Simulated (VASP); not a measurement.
# Atomic motion in the optical modes of NiTe₂

NiTe₂ in the trigonal space group P3̄m1. The arrows show how the atoms move in three of the vibrations at the zone centre; half a period later all arrows turn round. Modes computed with PBE+U in VASP, at the computed lattice constants.

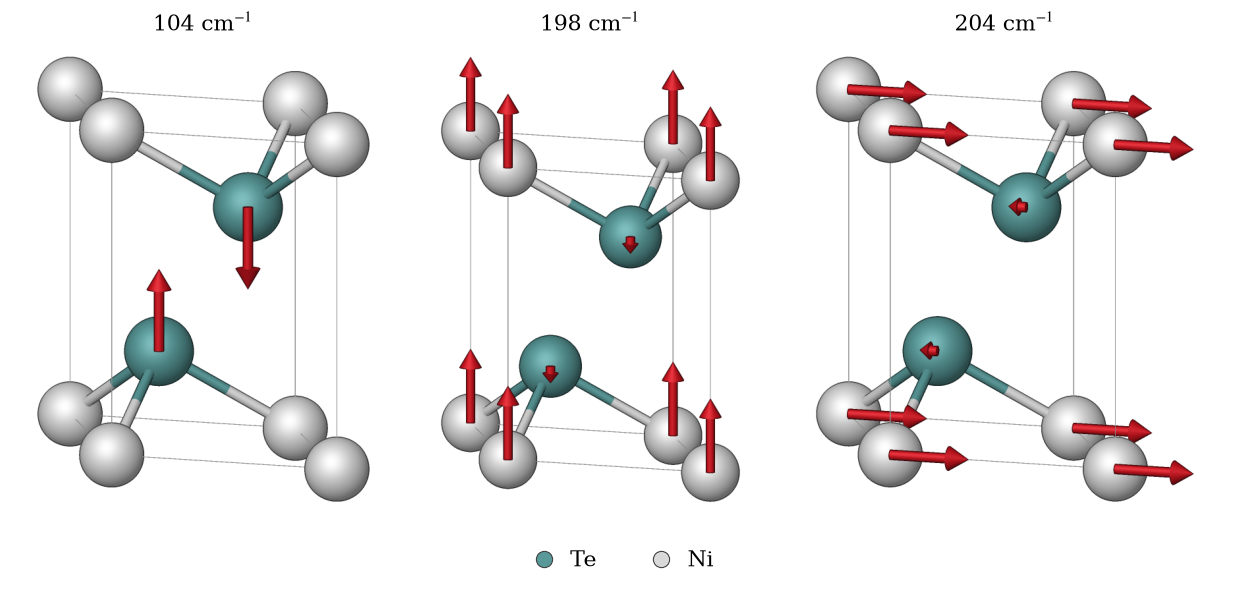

- The mode at 104 cm⁻¹: the Ni atom stays at rest and the Te atoms move.
- The mode at 198 cm⁻¹: Ni has 81 % of the kinetic energy.
- The mode at 204 cm⁻¹ is twofold, so the motion can also point elsewhere; in it Ni has 81 % of the kinetic energy.

The run is spin-polarised. Its layers are held together partly by dispersion forces, which PBE+U leaves out, so spacings and soft modes between them are uncertain.

Run time: 10 min on 4 MPI ranks of AMD EPYC 7R43 (Zen 3), shared host (VASP, finite displacements, PBE+U, spin-polarised, NiTe2, 3 atoms, k-mesh 10×10×6, cutoff 450 eV).
